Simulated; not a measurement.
# ScCu: vibrational heat capacity

ScCu (space group Pm3̄m, No. 221), a = 3.209 Å. The phonons behind the curve were computed with PBEsol from force constants that density-functional perturbation theory gave on 4 × 4 × 4 wavevectors (a plane-wave cutoff of 420 eV and 16 × 16 × 16 k-points), at the computed lattice constants.

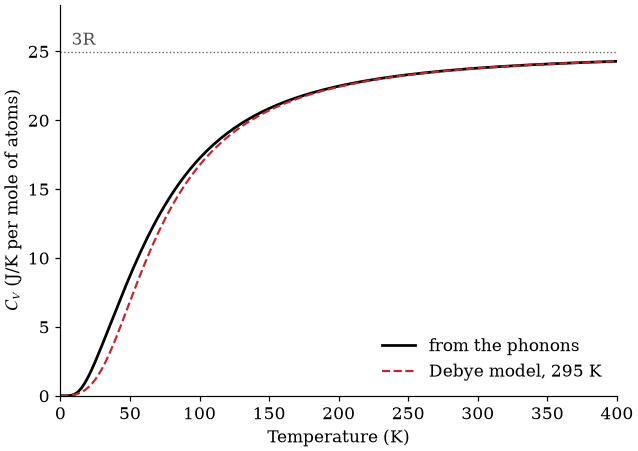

At 300 K the heat capacity is 23.8 J/K per mole of atoms, 95 % of the classical 3R = 24.9. It passes half of the classical value at 68 K. The highest phonon frequency is 244 cm⁻¹, which corresponds to 350 K: far below that temperature the stiffest modes are hardly excited. The dashed line is a Debye model with 295 K, taken from the second moment of the spectrum. It departs most near 40 K, where it is 2.0 J/K lower than the sum over the computed modes. The calculation is harmonic and at constant volume, so a measured heat capacity at constant pressure lies somewhat higher at high temperature.

Measured cost: 14 min on 4 threads of Arm Neoverse V1, shared host (DFPT phonons, PBEsol, ScCu, 2 atoms, k-mesh 16×16×16, cutoff 420 eV, q-mesh 4×4×4).
